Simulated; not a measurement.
# Li₂Ga: electron bands, by shell

Li₂Ga in the orthorhombic space group Cmcm, with a = 4.562 Å, b = 9.542 Å and c = 4.364 Å. An r²SCAN calculation by the program (a plane-wave cutoff of 500 eV and 10 × 10 × 10 k-points). The size of the dots shows how much of each state lies on each shell, as shares of the weight projected on atoms.

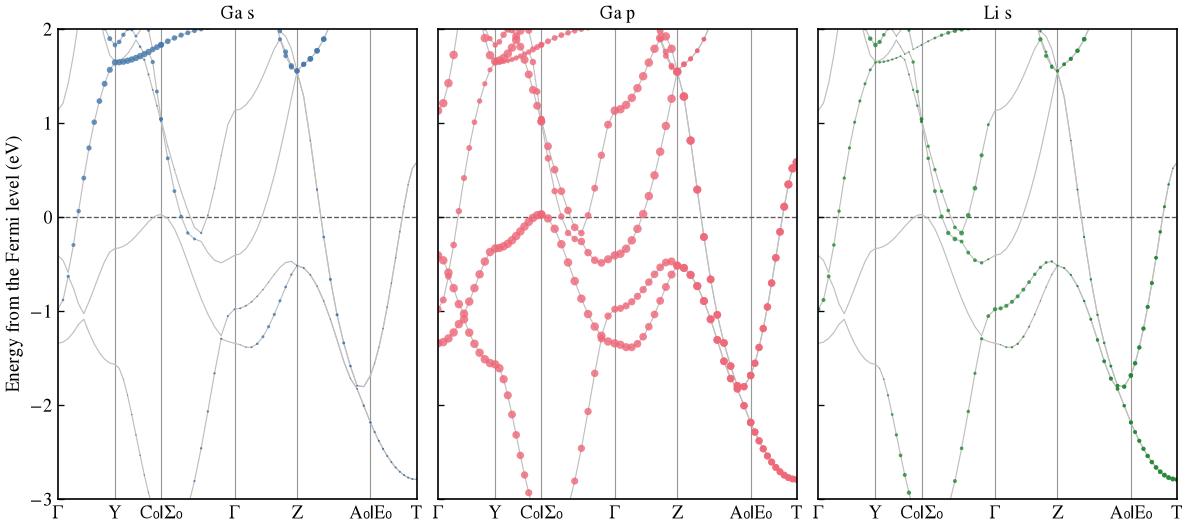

Within 0.3 eV of the Fermi level the states on these lines have 87 % of their weight on Ga p, 9 % on Li s and 4 % on Ga s.

Measured cost: 18 s on 4 threads of AMD EPYC 9R14 (Zen 4), shared host (SCF, bands and DOS, r2SCAN, Li2Ga, 6 atoms, k-mesh 10×10×10, cutoff 500 eV, dense mesh 14×14×12).
